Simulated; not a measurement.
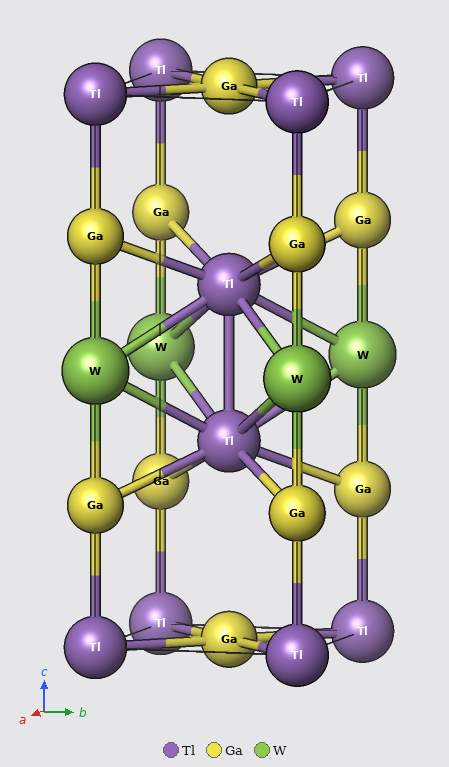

The image is a ball-and-stick drawing of a crystal, viewed slightly off an axis. The lines enclose the conventional unit cell; boundary atoms appear with their images. Cell: a = 3.98 Å, b = 3.98 Å, c = 10.47 Å, α = 90.00°, β = 90.00°, γ = 90.00°.

The initial geometry was a structure type filled with these elements by a generator (whether the compound takes this form wasn't checked). Earlier steps of the study may have refined or changed the cell and positions. It was run through an electronic-structure code as a DFT input.

Question: What is this?

Answer: The material is Tl$_{3}$Ga$_{3}$W. It is primitive tetragonal, space group P4/mmm (No. 123). It has 7 atoms to the cell (3 Tl, 3 Ga, 1 W). The coordination shell of W holds eight Tl and two Ga (about 3.2 Å to Tl, 2.5 Å to Ga). Tl takes two kinds of site: 1a with six Ga in an octahedral arrangement at about 2.7 to 2.8 Å; 2h with four Ga, four W and one Tl (about 3.0 Å to Ga, 3.2 Å to W, 3.0 Å to Tl). Ga takes two kinds of site: 2g with five Tl and one W (about 2.7 to 3.0 Å to Tl, 2.5 Å to W); 1c with four Tl in a square planar arrangement at about 2.8 Å. The bonds build a three-dimensional framework.

Method used: unnamed code, DFT PBE, scalar-relativistic, plane waves, PAW. It ran with a kinetic-energy cutoff of 420 eV, k-points on a 10×10×4 grid, Gaussian smearing of 0.1 eV, no spin polarisation.

Question: Classify it as metallic or gapped, with the value.

Answer: A metal: bands cross the Fermi level.

Question: What does a Bader analysis give?

Answer: Tl -0.29 to -0.18 e; Ga +0.16 e; W +0.16 e.

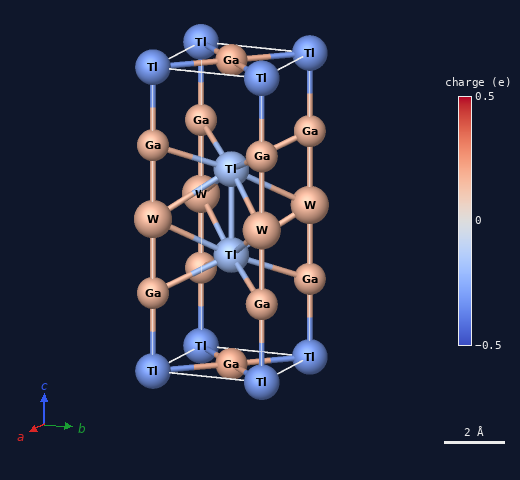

The atoms coloured by those charges. The run's cell of 7 atoms is drawn.

Question: Is this an equilibrium geometry for the method given?

Answer: Yes. All forces vanish to within 0.01 eV/Å. The pressure is 0.0 GPa, close to zero.

Time and hardware: the PBE single point behind this (7 atoms in its input) took 2.4 min on one thread of Arm Neoverse V2, with a peak memory of 1 GiB. Launch command: `dft run input.yaml --threads 1 --pin off --max-ram 2560MiB --backend cpu --events-out ev --progress --plain --runs-dir out`. The host was shared, so the time is rough. The program was a development build.
